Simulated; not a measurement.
# Heat capacity of TaC from its phonons

TaC, cubic, space group Fm3̄m (No. 225); a = 4.414 Å. The phonons behind the curve were computed with LDA from force constants that density-functional perturbation theory gave on 4 × 4 × 4 wavevectors (a plane-wave cutoff of 420 eV and 16 × 16 × 16 k-points), at the computed lattice constants.

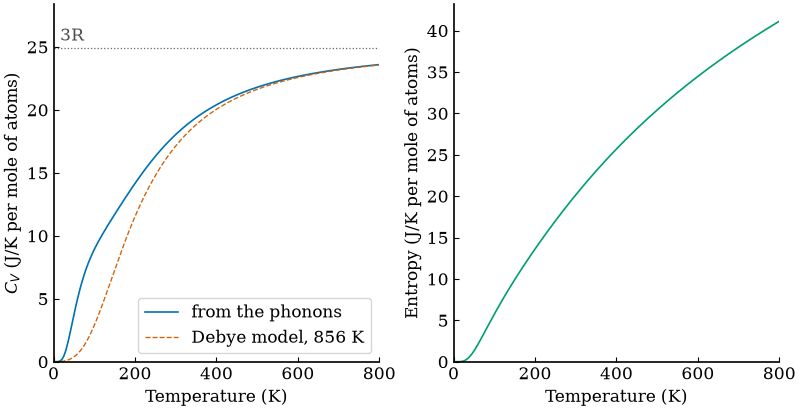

At 300 K the heat capacity is 18.1 J/K per mole of atoms, 72 % of the classical 3R = 24.9. Half of 3R is reached at 165 K and 90 % at 571 K. The highest phonon frequency is 707 cm⁻¹, which corresponds to 1017 K: far below that temperature the stiffest modes are hardly excited. The dashed line is a Debye model with 856 K, taken from the second moment of the spectrum. It departs most near 95 K, where it is 6.1 J/K lower than the sum over the computed modes. The vibrational entropy at 300 K is 20.1 J/K per mole of atoms. The calculation is harmonic and at constant volume, so a measured heat capacity at constant pressure lies somewhat higher at high temperature.

Cost of the run (DFPT phonons, LDA, TaC, 2 atoms, k-mesh 16×16×16, cutoff 420 eV, q-mesh 4×4×4): 2.3 min of wall time on 8 threads of Arm Neoverse V1, shared host.
